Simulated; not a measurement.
**Screening in SnPHO3 (Cc)**

Wanted: ε∞ of SnPHO3 (Cc) from perturbation theory, a sum over states and the RPA step of G0W0, with cost.

Program: an electronic-structure code. Level of theory: linear response on PBE, plane waves, PAW. Results are calculated unless marked as measured.

### 1. Starting point

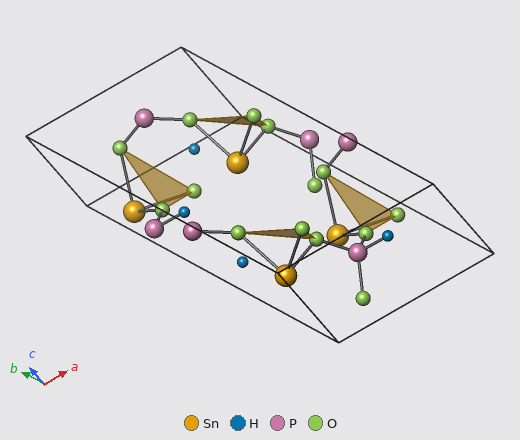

The cell as given, from a free direction (tin orange, hydrogen blue, phosphorus pink, oxygen green). This picture shows the conventional cell, with its axes. Bonds to atoms that aren't drawn are left out. Some periodic images of atoms are drawn too.

Geometry: measured cell, ions relaxed with PBE. The runs that relaxed it are not among those shown.

### 2. Response to a homogeneous field

ε∞ sets how strongly the crystal screens. Perturbation theory gives it with local fields and without a sum over empty bands.

This step: dielectric response by perturbation theory, PBE, plane waves, PAW; PAW set soft_1.

input.yaml

```yaml
crystal:
  lattice:
    - [3.53785, -6.1734, 0.0]
    - [3.53785, 6.1734, 0.0]
    - [-2.4064519505, 0.0, 4.0161146174]
  atoms:
    - { symbol: Sn, position: [0.0346348397, 0.7576168482, 0.9413116492] }
    - { symbol: Sn, position: [0.7576168482, 0.0346348397, 0.4413116492] }
    - { symbol: H, position: [0.4125363365, 0.3019608886, 0.896928282] }
    - { symbol: H, position: [0.3019608886, 0.4125363365, 0.396928282] }
    - { symbol: P, position: [0.6386177545, 0.3656956079, 0.108934328] }
    - { symbol: P, position: [0.3656956079, 0.6386177545, 0.608934328] }
    - { symbol: O, position: [0.762687513, 0.6070401173, 0.4190579079] }
    - { symbol: O, position: [0.6070401173, 0.762687513, 0.9190579079] }
    - { symbol: O, position: [0.5656347291, 0.1431609431, 0.173991049] }
    - { symbol: O, position: [0.1431609431, 0.5656347291, 0.673991049] }
    - { symbol: O, position: [0.7922713772, 0.3988630448, 0.916646784] }
    - { symbol: O, position: [0.3988630448, 0.7922713772, 0.416646784] }
kpoints:
  mp_grid: { grid: [4, 4, 6] }
hamiltonian:
  xc: pbe
  pseudopotentials: { kind: paw, paw: { folder: soft_1 } }
scf:
  occupations: { method: fixed }
dielectric: {}
```

Command:

```sh
> dft run input.yaml --threads 2 --pin off --max-ram 92160MiB --backend cuda --events-out ev --progress --plain --runs-dir out --devices 1 --max-vram 13GiB
```

Numbers of over 12 decimals in the logs are rounded to 6 here.

The program printed:

```text
GPUs: using 1 of 1 available (devices: 1).
Engine: dft, x86_64-unknown-linux-gnu
Pseudopotentials: kind: paw
Pseudopotential: Sn, paw, valence charge 14, recommended cutoff 420 eV (normal), soft_1/Sn.paw
Pseudopotential: H, paw, valence charge 1, recommended cutoff 420 eV (normal), soft_1/H.paw
Pseudopotential: P, paw, valence charge 5, recommended cutoff 420 eV (normal), soft_1/P.paw
Pseudopotential: O, paw, valence charge 6, recommended cutoff 420 eV (normal), soft_1/O.paw
Functional definition: PBE
  parameter kappa = 0.804
  parameter beta = 0.066725
  exchange = pbe_x(kappa = kappa, mu = beta*pi^2/3)
  correlation = pbe_c(beta = beta)
device memory: the entry about to start is reckoned to put 2.5 GiB on a device that reports 44.3 GiB free (of which the cap on the GPU budget leaves the run 13.0 GiB)
GPU FFT provider: cuFFT
GPU libraries: cuBLAS 13.8.2, cuFFT 12.4.0, cuSOLVER 12.3.4
Crystal: 12 atoms, lattice volume = 175.428 Å³
Basis set: ecut = 420 eV, 3423 PW (Γ), exchange–correlation on 96×96×64 points (8 copies of the dense FFT grid, shifted against one another)
Bands: 50, of which v1, the nominal top of the filled ones, is band 38 counted from 1 (37 counted from 0)
Symmetry: 2 space group operations
k-points: 52 of 96 (irreducible under 1 space group operation, time reversal used)
Non-local potential: Sn, projectors of the file, l = 0: 2, l = 1: 2, l = 2: 2, l = 3: 1
Non-local potential: H, projectors of the file, l = 0: 2, l = 1: 1
Non-local potential: P, projectors of the file, l = 0: 2, l = 1: 2, l = 2: 1
Non-local potential: O, projectors of the file, l = 0: 2, l = 1: 2, l = 2: 1
PAW form: soft (Blöchl's): semilocal exchange-correlation on the pseudo side does not see the compensation charge
PAW one-centre angular grid: Sn, 590 points (default); XC on 64 Gauss nodes
PAW one-centre angular grid: H, 110 points (default); XC on 64 Gauss nodes
PAW one-centre angular grid: P, 110 points (default); XC on 64 Gauss nodes
PAW one-centre angular grid: O, 110 points (default); XC on 64 Gauss nodes
Initial density: superposition of atomic densities (chi_scale 0.1, normalization cell, long waves kept (reshape's long-wave potential 0.29 eV rms))
Initial wavefunctions: pseudopotential atomic-orbital guess
GPU buffer pool allocated for 73728 grid points (all kernels)
GPU transforms: local potential and band sums: pruned to the plane-wave sphere, on 48×48×32
Functional: x = pbe(κ = 0.804, μ = 0.219515), c = pbe(β = 0.066725)
SCF iter   1: F=—  HF=-17002.349150 eV  |F-HF|=—  |Δ(HF+E_count)|=         —  Δρ=7.79e-2  dr2=9.50e0  ethr=3.10e-3  ⟨swp⟩=5.0  Hψ=10182  notcnv=0  defer=472
preconditioner: auto → Resta (q_TF=auto, 2.373 Å⁻¹)  ε∞=2.9  [insulator: Δε(μ)=3.884 eV  Ē_g=17.950 eV  n_scr=42 (ndim 8)  ℏωp=24.4 eV  f_vac=0.044  ε∞_Penn≈2.9]
SCF iter   2: F=—  HF=-16999.953996 eV  |F-HF|=—  |Δ(HF+E_count)|=    2.40e0  Δρ=3.60e-2  dr2=1.68e0  ethr=3.10e-3  ⟨swp⟩=3.0  Hψ=5464  notcnv=0  defer=490
SCF iter   3: F=—  HF=-16999.614592 eV  |F-HF|=—  |Δ(HF+E_count)|=   3.39e-1  Δρ=1.45e-2  dr2=3.40e-1  ethr=2.21e-3  ⟨swp⟩=3.7  Hψ=4372  notcnv=0  defer=520
SCF iter   4: F=—  HF=-16999.559958 eV  |F-HF|=—  |Δ(HF+E_count)|=   5.46e-2  Δρ=3.54e-3  dr2=1.78e-2  ethr=4.48e-4  ⟨swp⟩=2.4  Hψ=4545  notcnv=0  defer=520
SCF iter   5: F=—  HF=-16999.567033 eV  |F-HF|=—  |Δ(HF+E_count)|=   7.08e-3  Δρ=1.06e-3  dr2=1.90e-3  ethr=2.34e-5  ⟨swp⟩=3.0  Hψ=3682  notcnv=0  defer=520
SCF iter   6: F=—  HF=-16999.568816 eV  |F-HF|=—  |Δ(HF+E_count)|=   1.78e-3  Δρ=9.23e-4  dr2=1.29e-3  ethr=2.51e-6  ⟨swp⟩=2.8  Hψ=3990  notcnv=0  defer=519
SCF iter   7: F=—  HF=-16999.568876 eV  |F-HF|=—  |Δ(HF+E_count)|=   6.04e-5  Δρ=1.66e-4  dr2=4.28e-5  ethr=1.70e-6  ⟨swp⟩=2.1  Hψ=3522  notcnv=0  defer=505
SCF iter   8: F=—  HF=-16999.568710 eV  |F-HF|=—  |Δ(HF+E_count)|=   1.66e-4  Δρ=3.51e-5  dr2=2.44e-6  ethr=5.63e-8  ⟨swp⟩=2.9  Hψ=3699  notcnv=0  defer=472
SCF iter   9: F=—  HF=-16999.569075 eV  |F-HF|=—  |Δ(HF+E_count)|=   3.66e-4  Δρ=1.42e-5  dr2=3.20e-7  ethr=3.21e-9  ⟨swp⟩=3.1  Hψ=4741  notcnv=0  defer=423
SCF iter  10: F=—  HF=-16999.569076 eV  |F-HF|=—  |Δ(HF+E_count)|=   2.45e-7  Δρ=1.26e-5  dr2=2.18e-7  ethr=4.21e-10  ⟨swp⟩=2.7  Hψ=4370  notcnv=0  defer=421
SCF iter  11: F=—  HF=-16999.569076 eV  |F-HF|=—  |Δ(HF+E_count)|=   1.64e-8  Δρ=2.14e-6  dr2=8.26e-9  ethr=2.87e-10  ⟨swp⟩=2.0  Hψ=3316  notcnv=0  defer=421
SCF iter  12: F=—  HF=-16999.569076 eV  |F-HF|=—  |Δ(HF+E_count)|=   4.65e-9  Δρ=7.54e-7  dr2=9.04e-10  ethr=1.09e-11  ⟨swp⟩=3.5  Hψ=5457  notcnv=0  defer=420
SCF iter  13: F=—  HF=-16999.569076 eV  |F-HF|=—  |Δ(HF+E_count)|=   1.11e-9  Δρ=2.76e-7  dr2=1.17e-10  ethr=1.19e-12  ⟨swp⟩=2.1  Hψ=3610  notcnv=0  defer=409
SCF iter  14: F=-16999.569076 eV  HF=-16999.569076 eV  |F-HF|=7.28e-12  |Δ(HF+E_count)|=  1.46e-10  Δρ=4.95e-8  dr2=5.85e-12  ethr=1.00e-12  ⟨swp⟩=15.2  Hψ=12509  notcnv=0
SCF 1 converged in 14 iterations: F = -16999.569076 eV  dr2 = 5.85e-12
  greatest PAW one-centre occupation: 0.993 electrons in one spin orbital (limit 2), on the Sn atom at site 1 (counted from 0), in its partial waves of l = 2
the response reads at least the filled bands of the reference SCF and the lowest empty band at each k-point, and that SCF's band table does not vouch for those bands. The notice of the band table in this run's record says why
device memory: the entry about to start is reckoned to put 0.9 GiB on a device that reports 35.2 GiB free (of which the cap on the GPU budget leaves the run 12.9 GiB)
NSCF: frozen V_eff on 1 k-points
device memory: the entry about to start is reckoned to put 0.9 GiB on a device that reports 35.2 GiB free (of which the cap on the GPU budget leaves the run 12.9 GiB)
NSCF: frozen V_eff on 1 k-points
device memory: the entry about to start is reckoned to put 0.9 GiB on a device that reports 35.4 GiB free (of which the cap on the GPU budget leaves the run 12.9 GiB)
NSCF: frozen V_eff on 1 k-points
device memory: the entry about to start is reckoned to put 0.8 GiB on a device that reports 35.4 GiB free (of which the cap on the GPU budget leaves the run 12.9 GiB)
NSCF: frozen V_eff on 1 k-points
device memory: the entry about to start is reckoned to put 0.1 GiB (of the 0.3 GiB reckoned in all, the device holds 0.2 GiB already) on a device that reports 35.2 GiB free (of which the cap on the GPU budget leaves the run 12.9 GiB)
device memory: the entry about to start is reckoned to put 2.1 GiB (of the 2.3 GiB reckoned in all, the device holds 0.2 GiB already) on a device that reports 35.1 GiB free (of which the cap on the GPU budget leaves the run 12.9 GiB)
DFPT response loops at Γ: preconditioner auto → Resta (q_TF=auto, 2.373 Å⁻¹)  ε∞=4.1 (no band partly filled); β = 1.00, the filter's whole step (`scf.mixing.beta` (0.50) is not read by the response loops at its default; to damp them type it under 1.00, their step now; it binds the ground state too); Broyden in place of MSR1
── the response to a field inside a basis, on 4×4×6 k-points: an SCF that follows is theirs, and a resumed run solves both again ──
device memory: the entry about to start is reckoned to put 0.4 GiB on a device that reports 40.2 GiB free (of which the cap on the GPU budget leaves the run 12.8 GiB)
GPU FFT provider: cuFFT
GPU libraries: cuBLAS 13.8.2, cuFFT 12.4.0, cuSOLVER 12.3.4
Bands: 39, of which v1, the nominal top of the filled ones, is band 38 counted from 1 (37 counted from 0)
k-points: 30 of 96 (time reversal used)
Initial density: handed on by an earlier stage of this run
Initial wavefunctions: pseudopotential atomic-orbital guess (no wavefunctions were taken with the density)
GPU buffer pool allocated for 73728 grid points (all kernels)
GPU transforms: band sums: pruned to the plane-wave sphere, on 48×48×32
Eigensolver: Dense (30 Hₖ)
SCF iter   1: F=—  HF=-16999.401204 eV  |F-HF|=—  |Δ(HF+E_count)|=         —  Δρ=4.46e-4  dr2=9.98e-5  ethr=1.00e-1
preconditioner: auto → Resta (q_TF=auto, 2.373 Å⁻¹)  ε∞=3.8  [insulator: Δε(μ)=3.596 eV  Ē_g=14.613 eV  n_scr=42 (ndim 8)  ℏωp=24.4 eV  f_vac=0.117  ε∞_Penn≈3.8]
SCF iter   2: F=—  HF=-16999.401312 eV  |F-HF|=—  |Δ(HF+E_count)|=   1.08e-4  Δρ=2.35e-4  dr2=3.09e-5  ethr=1.31e-7
SCF iter   3: F=—  HF=-16999.401362 eV  |F-HF|=—  |Δ(HF+E_count)|=   5.02e-5  Δρ=6.75e-5  dr2=4.37e-6  ethr=4.06e-8
SCF iter   4: F=—  HF=-16999.401362 eV  |F-HF|=—  |Δ(HF+E_count)|=   8.87e-9  Δρ=1.20e-5  dr2=2.79e-7  ethr=5.74e-9
SCF iter   5: F=-16999.401363 eV  HF=-16999.401363 eV  |F-HF|=1.58e-8  |Δ(HF+E_count)|=   1.93e-7  Δρ=5.02e-6  dr2=4.14e-8  ethr=3.68e-10
SCF 1 converged in 5 iterations: F = -16999.401363 eV  dr2 = 4.14e-8
device memory: the entry about to start is reckoned to put 0.1 GiB (of the 0.2 GiB reckoned in all, the device holds 0.1 GiB already) on a device that reports 47.2 GiB free (of which the cap on the GPU budget leaves the run 12.8 GiB)
device memory: the entry about to start is reckoned to put 2.3 GiB on a device that reports 46.5 GiB free (of which the cap on the GPU budget leaves the run 12.7 GiB)
DFPT response loops at Γ: mixed as the last ones told, above
SCF converged after 14 iterations
Free energy (F): -16999.569076 eV
Harris-Foulkes:  -16999.569076 eV  (|F-HF|=7.28e-12)
Internal energy: -16999.569076 eV  (E = F + TS)
E sigma→0 (E₀):  -16999.569076 eV
Fermi energy:    4.550711 eV
--- Per-component energies (eV) ---
  E_band       = -466.141425
  E_kinetic    = 1532.882288
  E_local      = -6093.800947  (includes V_loc(G=0)·N_el)
  E_nonlocal   = 665.669943
  E_hartree    = 2604.364449
  E_xc         = -848.725343
  E_vxc        = -857.806081  (∫ρ·V_xc dr)
  E_paw        = -10831.569374  (= ΣΔE_a)
  E_vpaw       = -921.818641  (= ΣTr[D̂ρ^β])
  E_aug_tail   = 0.003085  (compensation charges beyond the density's cutoff)
  E_ewald      = -4028.393175
  E_smearing   = -0.000000  (= −TS)
  E_closure    = -0.000000  (closes the sum)
  Σ components = -16999.569076   (vs F -16999.569076, Δ=0.00e0)
--- Band table (eV; the first three rows and the last of 52) ---
  k-point 0: bands = [... 34 lower, 2.7980, 2.8928, 3.7138, 4.5507, 8.3247, 9.5651, 9.6374, 9.8447, ... 8 higher]
  k-point 1: bands = [... 34 lower, 2.7536, 3.0101, 3.6243, 4.4017, 8.3630, 9.3163, 9.5383, 10.1718, ... 8 higher]
  k-point 2: bands = [... 34 lower, 2.8662, 3.2671, 3.4803, 4.1099, 8.2209, 8.6018, 9.7659, 10.1503, ... 8 higher]
  k-point 51: bands = [... 34 lower, 3.1685, 3.1685, 3.7710, 3.7710, 8.2018, 8.2018, 9.5548, 9.5548, ... 8 higher]
--- Dielectric response (ions clamped): 3 representative field directions + reference, inside a basis on a mesh of 96 k-points (Σ response iterations 21) ---
  ε∞ (high-frequency dielectric tensor):
        3.620725     0.000000    -0.069230
        0.000000     3.585034     0.000000
       -0.069230     0.000000     3.501637
  Born effective charges Z* (e; rows j = field, columns β = displacement):
    site 0:
         2.88778   -0.49356    0.15012
        -0.32488    2.95288   -0.08124
         0.10819   -0.41806    3.03891
    site 1:
         2.88778    0.49356    0.15012
         0.32488    2.95288    0.08124
         0.10819    0.41806    3.03891
    site 2:
        -0.30913    0.07169   -0.02635
         0.00735   -0.31125    0.09854
        -0.01898    0.02124   -0.34975
    site 3:
        -0.30913   -0.07169   -0.02635
        -0.00735   -0.31125   -0.09854
        -0.01898   -0.02124   -0.34975
    site 4:
         3.98067    0.20815   -0.54552
         0.81100    2.67019    0.52495
        -0.57391    0.99311    3.07994
    site 5:
         3.98067   -0.20815   -0.54552
        -0.81100    2.67019   -0.52495
        -0.57391   -0.99311    3.07994
    site 6:
        -1.25211   -0.24998   -0.38574
        -0.27481   -1.57566   -0.32611
        -0.36514   -0.36888   -3.02305
    site 7:
        -1.25211    0.24998   -0.38574
         0.27481   -1.57566    0.32611
        -0.36514    0.36888   -3.02305
    site 8:
        -2.34202   -1.03394    0.33146
        -0.95653   -2.39520    0.66905
         0.12452    0.45422   -1.24410
    site 9:
        -2.34202    1.03394    0.33146
         0.95653   -2.39520   -0.66905
         0.12452   -0.45422   -1.24410
    site 10:
        -2.96518    0.13827    0.47604
        -0.10698   -1.34096   -0.48537
         0.72532   -0.78620   -1.50196
    site 11:
        -2.96518   -0.13827    0.47604
         0.10698   -1.34096    0.48537
         0.72532    0.78620   -1.50196
  Z* charge neutrality: 1.747e-2 e pre-enforcement
  solved inside a basis spanned on kpoints, on 4×4×6 k-points, its susceptibility summed on 8×8×10: ε∞ is read to err by 1.5e-2, Z* by 1.9e-2 e (field_mesh: kpoints solves on kpoints); Z* is corrected for what the basis lacks
```

Elapsed: 98 s, on 1 × NVIDIA H100 80GB HBM3 (shared by 6 runs) with 2 threads of AMD EPYC 7R13 (Zen 3), shared host; peak memory 2.8 GiB.

Reading the cycles: dr2 is the Hartree energy of the density residual (eV), the measure of convergence; HF is the Harris–Foulkes estimate of the energy, which meets the free energy F at convergence.

Numbers from this step:

| Item | Value |
| --- | --- |
| stated error of ε∞ | 0.015 |

One over ε∞ averages 0.28, near the quarter of exact exchange in PBE0.

High-frequency dielectric tensor:

```
 3.62  0.00 -0.07
 0.00  3.59  0.00
-0.07  0.00  3.50
```

Born effective charge (e), principal values of the symmetric part by kind of site:

| atom | atoms with these values | low | middle | high | mean |
| --- | --- | --- | --- | --- | --- |
| Sn1 | 2 | 2.50 | 2.89 | 3.49 | 2.96 |
| H3 | 2 | -0.41 | -0.30 | -0.26 | -0.32 |
| P5 | 2 | 1.83 | 3.64 | 4.27 | 3.24 |
| O7 | 2 | -3.20 | -1.57 | -1.09 | -1.95 |
| O9 | 2 | -3.51 | -1.50 | -0.98 | -1.99 |
| O11 | 2 | -3.21 | -1.89 | -0.71 | -1.94 |

In full for P5:

```
 3.98  0.21 -0.55
 0.81  2.67  0.52
-0.57  0.99  3.08
```

### 3. Independent-particle spectrum

The independent-particle spectrum shows where the oscillator strength lies, before excitons and local fields.

This step: independent-particle optics on PBE, plane waves, PAW; PAW set soft_1.

input.yaml, as its differences from that of step 2:

```diff
@@ -25,2 +25,4 @@
   occupations: { method: fixed }
-dielectric: {}
+  n_extra_bands: 120
+output:
+  optics: { e_range: [0, 25], de: 0.1, sigma: 0.2 }
```

The program printed:

```text
[...]
GPUs: using 1 of 1 available (devices: 1).
[...]
GPU FFT provider: cuFFT
GPU libraries: cuBLAS 13.8.2, cuFFT 12.4.0, cuSOLVER 12.3.4
Crystal: 12 atoms, lattice volume = 175.428 Å³
Basis set: ecut = 420 eV, 3423 PW (Γ)
Bands: 158, of which v1, the nominal top of the filled ones, is band 38 counted from 1 (37 counted from 0)
Symmetry: 2 space group operations
[...]
k-points: 34 of 96 (time reversal used)
[...]
GPU buffer pool allocated for 73728 grid points (all kernels)
[...]
SCF iter   1: F=—  HF=-17002.348567 eV  |F-HF|=—  |Δ(HF+E_count)|=         —  Δρ=7.80e-2  dr2=9.55e0  ethr=3.10e-3  ⟨swp⟩=4.3  Hψ=19349  notcnv=0  defer=3993
[...]
SCF iter  14: F=-16999.569376 eV  HF=-16999.569376 eV  |F-HF|=7.28e-12  |Δ(HF+E_count)|=  2.91e-11  Δρ=6.25e-8  dr2=5.73e-12  ethr=1.00e-12  ⟨swp⟩=17.2  Hψ=53034  notcnv=0
SCF 1 converged in 14 iterations: F = -16999.569376 eV  dr2 = 5.73e-12
[...]
Optics k sum: 0 of 34 k-points
Optics k sum: 2 of 34 k-points
[...]
Optics k sum: 34 of 34 k-points
[...]
SCF converged after 14 iterations
Free energy (F): -16999.569376 eV
[...]
Internal energy: -16999.569376 eV  (E = F + TS)
E sigma→0 (E₀):  -16999.569376 eV
Fermi energy:    4.550728 eV
[...]
--- Band table (eV; the first three rows and the last of 34) ---
  k-point 0: bands = [... 34 lower, 2.7981, 2.8928, 3.7138, 4.5507, 8.3248, 9.5651, 9.6374, 9.8447, ... 116 higher]
  k-point 1: bands = [... 34 lower, 2.7536, 3.0101, 3.6244, 4.4018, 8.3630, 9.3164, 9.5384, 10.1718, ... 116 higher]
  k-point 2: bands = [... 34 lower, 2.8663, 3.2672, 3.4804, 4.1099, 8.2210, 8.6019, 9.7659, 10.1504, ... 116 higher]
  k-point 33: bands = [... 34 lower, 3.1685, 3.1685, 3.7710, 3.7710, 8.2019, 8.2019, 9.5548, 9.5548, ... 116 higher]
```

Wall time 76 s (1 × NVIDIA H100 80GB HBM3 (shared by 6 runs) with 2 threads); peak memory 2.9 GiB.

Numbers from this step:

| Item | Value |
| --- | --- |
| ε∞ without local fields (xx, yy, zz) | 3.944, 3.948, 3.850 |
| electrons in the f-sum (xx, yy, zz) | 58.47, 57.93, 57.95 |
| bands in the explicit sum (the static value is completed to all bands) | 158 |

The sum gives ε∞ = 3.94, 3.95 and 3.85 without local fields.

The ε₂ has structure finer than the step of the table below, so its rows give means over 1 eV, whole bins alone (the curve runs from 0 to 25 eV). Peaks (eV: height): xx 4.8: 5.22, 5.9: 6.11, 10.4: 3.04; yy 4.5: 4.90, 7.2: 3.91, 9.1: 3.10; zz 4.5: 5.33, 6.7: 4.60, 10.3: 2.94, 13.8: 2.18.

Independent particles, no local fields, Gaussian width 0.2 eV. ε₂ against photon energy; means over each step:

| photon energy (eV) | xx | yy | zz |
| --- | --- | --- | --- |
| 2 | 0 | 0 | 0 |
| 3 | 0 | 9.6e-4 | 9.6e-6 |
| 4 | 0.524 | 2.29 | 1.35 |
| 5 | 4.35 | 3.58 | 3.63 |
| 6 | 5.31 | 3.49 | 3.69 |
| 7 | 3.04 | 3.56 | 3.85 |
| 8 | 2.53 | 2.61 | 2.58 |
| 9 | 2.55 | 2.74 | 2.42 |
| 10 | 2.75 | 2.52 | 2.61 |
| 11 | 2.53 | 2.36 | 2.38 |
| 12 | 2.07 | 1.73 | 1.50 |
| 13 | 1.67 | 1.69 | 1.71 |
| 14 | 1.81 | 1.79 | 2.09 |
| 15 | 1.63 | 1.75 | 1.77 |
| 16 | 1.56 | 1.41 | 1.56 |
| 17 | 1.30 | 1.18 | 1.27 |
| 18 | 0.992 | 0.957 | 1.07 |
| 19 | 0.815 | 0.784 | 0.789 |
| 20 | 0.642 | 0.677 | 0.695 |
| 21 | 0.542 | 0.625 | 0.558 |
| 22 | 0.436 | 0.513 | 0.439 |
| 23 | 0.369 | 0.414 | 0.370 |
| 24 | 0.430 | 0.472 | 0.429 |

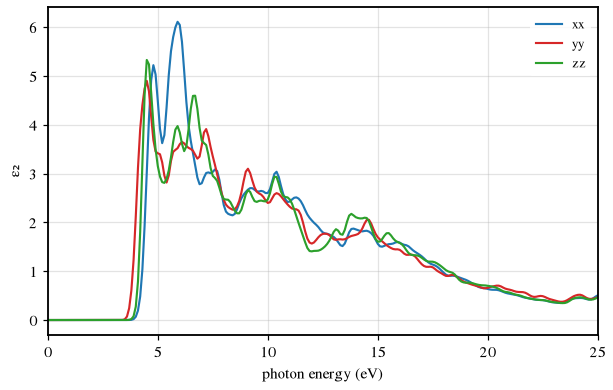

ε₂ against photon energy.

(Part 1 of 2 ends here.)

[Paths, hosts, dates, memory and timing lines, banners, echoed tables and standing remarks are left out of the program output.]

[Logs are printed without paths, hosts, clocks, repeated set-up lines and the standing remarks that a program may print on its own settings, such as how far it seeks lower states.]

[Runs of the session that timed out or met a known fault of the program may be left out.]

[Cells called generated may have been cut or substituted from an entry of the Crystallography Open Database or the Materials Project.]

[Hosts, paths, dates, database ids (printed as entryN), source tags and the programs' standing remarks are cut or masked in the printed files.]
